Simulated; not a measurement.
**GdTl₃: density, localisation and related maps**

```xyz
4
Lattice="4.6900 0.0000 0.0000 0.0000 4.6900 0.0000 0.0000 0.0000 4.6900" Properties=species:S:1:pos:R:3 pbc="T T T"
Gd    0.0244    4.6743    4.6593
Tl    0.0078    2.3344    2.3393
Tl    2.3516    0.0061    2.3502
Tl    2.3492    2.3120    4.6837
```

Space group P1; spin-polarised.

The calculation used an electronic-structure code, DFT PBEsol, plane waves, PAW.

The density is the valence pseudo-density of a PAW calculation; it isn't the true density close to the nuclei.

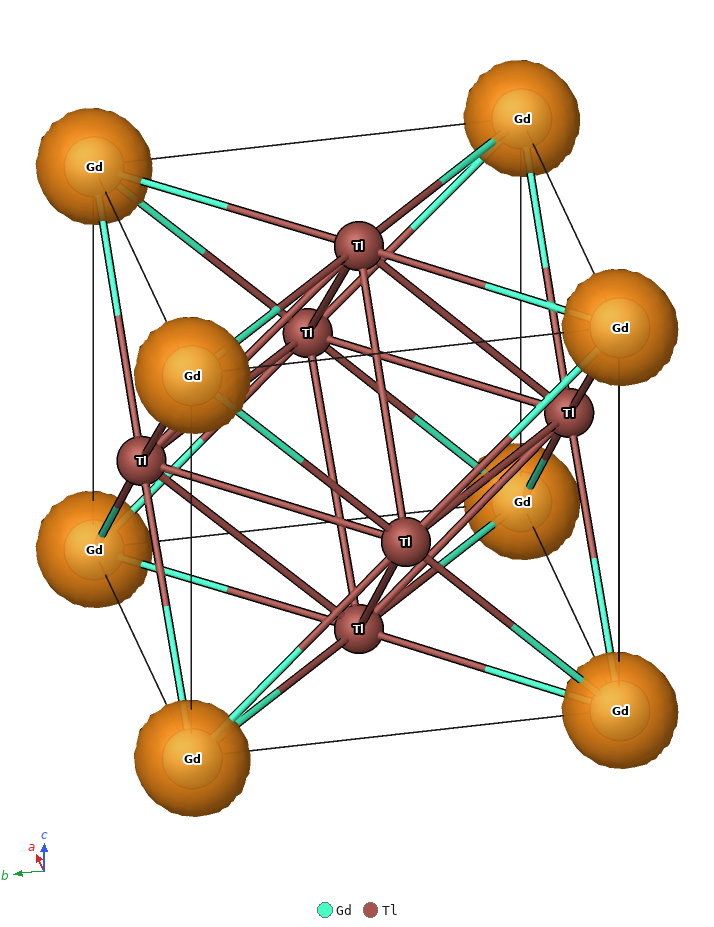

Figure 1. Isosurfaces of the spin density at +2 (orange) and −2 e/Å³ (purple), seen at an oblique angle. Sticks mark near contacts.

### Describe the spin distribution.

The spin density sits on Gd: +7.0 μB in one cell of 4 atoms: parallel moments, as they must be, since the calculation's own cell holds one magnetic site. The cell of the calculation (4 atoms) carries 7.1 μB of net spin moment. Only one sign reaches the isovalue.

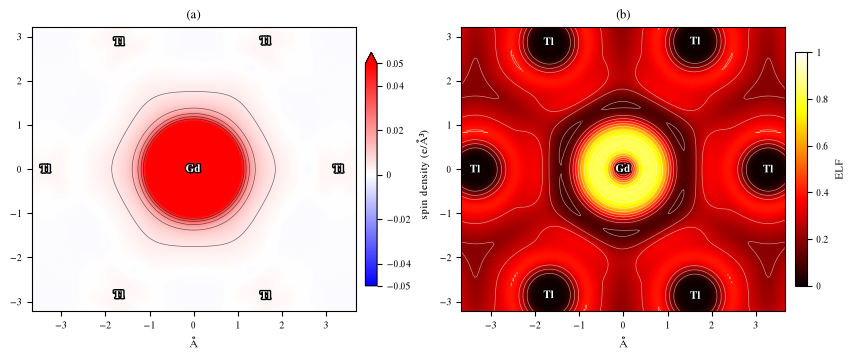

Figure 2. (a) spin density (up minus down); (b) electron localisation function on the (111) plane of the conventional cell.

### Describe what can be read from this map.

Atoms in the plane: Gd and Tl.
Gd–Tl (3.28 Å): the ELF is about 0.20 at the midpoint: no shared electron pair shows on this line.

Gd–Tl (3.31 Å): the ELF is about 0.20 at the midpoint; no shared electron pair shows on this line.

The features right at Gd lie inside the PAW spheres, where the map follows smoothed inner orbitals and isn't to be read closely.

### Does the calculation give a band gap?

It is metallic or semimetallic at this level of theory: no gap opens.

Run time: the run behind this (4 atoms in its input) needed 14 s of wall time on one thread of Intel Xeon Platinum 8488C (Sapphire Rapids). The host was shared with other jobs. The program was a development build.
